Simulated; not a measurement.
# InNi2SbO6: the cost of one run

Method: DFT PBE+U (U_eff = 6.2 eV on Ni 3d), scalar-relativistic, plane waves, PAW.

**1. The starting structure**

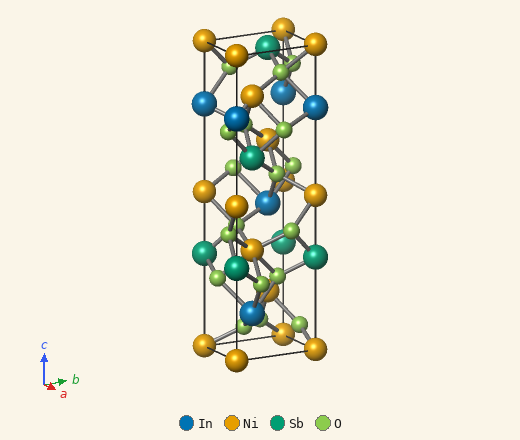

The starting structure, seen slightly off an axis (indium blue, nickel amber, antimony teal, oxygen green). Atoms on the faces are drawn again on the opposite ones. The cell drawn here is the conventional one.

Coordinates:

```cif
data_structure
_symmetry_space_group_name_H-M 'P 1'
_symmetry_Int_Tables_number 1
_cell_length_a 5.6432
_cell_length_b 5.6432
_cell_length_c 5.6432
_cell_angle_alpha 55.858
_cell_angle_beta 55.858
_cell_angle_gamma 55.858
_cell_volume 114.87
loop_
_atom_site_label
_atom_site_type_symbol
_atom_site_fract_x
_atom_site_fract_y
_atom_site_fract_z
_atom_site_occupancy
In1 In 0.20568 0.20568 0.20568 1
Ni1 Ni 0.99837 0.99837 0.99837 1
Ni2 Ni 0.49317 0.49317 0.49317 1
Sb1 Sb 0.69595 0.69595 0.69595 1
O1 O 0.78646 0.08386 0.41287 1
O2 O 0.08386 0.41287 0.78646 1
O3 O 0.41287 0.78646 0.08386 1
O4 O 0.30214 0.88285 0.61504 1
O5 O 0.88285 0.61504 0.30214 1
O6 O 0.61504 0.30214 0.88285 1
```

The moments start at Ni 2.00 μB.

**2. First run, at the start cell**

The input, input.yaml:

```yaml
crystal:
  lattice:
    - [2.6431540372, 1.5260256949, 4.7466677741]
    - [-2.6431540372, 1.5260256949, 4.7466677741]
    - [0.0, -3.0520513898, 4.7466677741]
  atoms:
    - { symbol: In, position: [0.205683, 0.205683, 0.205683] }
    - { symbol: Ni, position: [0.998368, 0.998368, 0.998368], spin: 2.0 }
    - { symbol: Ni, position: [0.49317433, 0.49317433, 0.49317433], spin: 2.0 }
    - { symbol: Sb, position: [0.695951, 0.695951, 0.695951] }
    - { symbol: O, position: [0.786458, 0.083862, 0.412867] }
    - { symbol: O, position: [0.083862, 0.412867, 0.786458] }
    - { symbol: O, position: [0.412867, 0.786458, 0.083862] }
    - { symbol: O, position: [0.30214, 0.88285, 0.615045] }
    - { symbol: O, position: [0.88285, 0.615045, 0.30214] }
    - { symbol: O, position: [0.615045, 0.30214, 0.88285] }
basis:
  ecutwfc: 420
  ecutrho_ratio: 4
kpoints:
  mp_grid: { grid: [3, 3, 3] }
hamiltonian:
  xc: pbe
  hubbard: { sites: [{ species: Ni, l: d, u_eff: 6.2 }] }
scf:
  occupations: { method: gaussian, width: 0.05 }
output:
  forces: true
  stress: true
  eigenvalues: true
  populations: true
  hubbard: { sites: [{ species: Ni, l: d }] }
magnetization:
  spin_polarized: true
```

Command:

```console
> dft run input.yaml --threads 8 --pin off --max-ram 22528MiB --backend cpu --events-out ev --progress --plain --runs-dir out
```

Q: Estimate wall time and peak memory on 8 threads of Intel Xeon 6975P-C (Granite Rapids), shared host.

About 3.7 s, with a peak of 0.9 GiB.
